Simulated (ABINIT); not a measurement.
# How the atoms of KTaO₃ vibrate

KTaO₃ in the cubic space group Pm3̄m, a = 3.939 Å. The arrows show how the atoms move in one of the vibrations at the zone centre; half a period later all arrows turn round. Modes computed with LDA in ABINIT (a plane-wave cutoff of 1197 eV and 6 × 6 × 6 k-points), at the computed lattice constants.

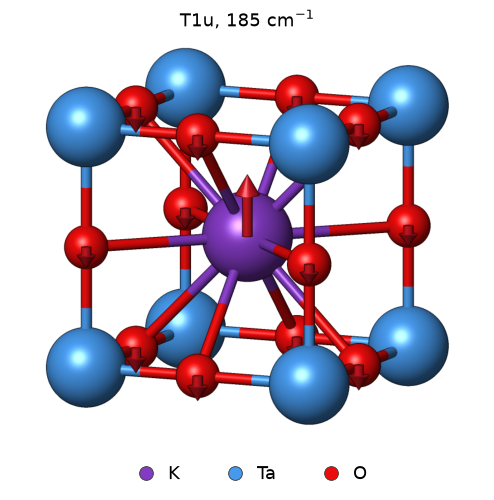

The T1u mode at 185 cm⁻¹ is threefold, so the motion can also point elsewhere; in it K has 81 % of the kinetic energy. It absorbs infrared light. The electric field that a polar vibration sets up near the zone centre splits off a longitudinal mode at a higher frequency, which isn't drawn here.

The lowest polar modes of KTaO₃ at the zone centre depend strongly on volume, functional and k-points, so their values here are no measure of the real ones.

Measured cost of this study's runs, whether or not they are used above (ABINIT, LDA, KTaO3, 5 atoms, k-mesh 6×6×6, cutoff 44 Ha), on shared hosts:

| run | hardware | wall time |
| --- | --- | --- |
| single point | 16 MPI ranks of Arm Neoverse V2 | 9.4 s |
| zone-centre linear response | 16 MPI ranks of Arm Neoverse V2 | 4.7 min |
| zone-centre analysis | 1 thread of Arm Neoverse V2 | 0.52 s |

Each time is that of one step. Some steps read the files of earlier runs, which need not all be listed here.
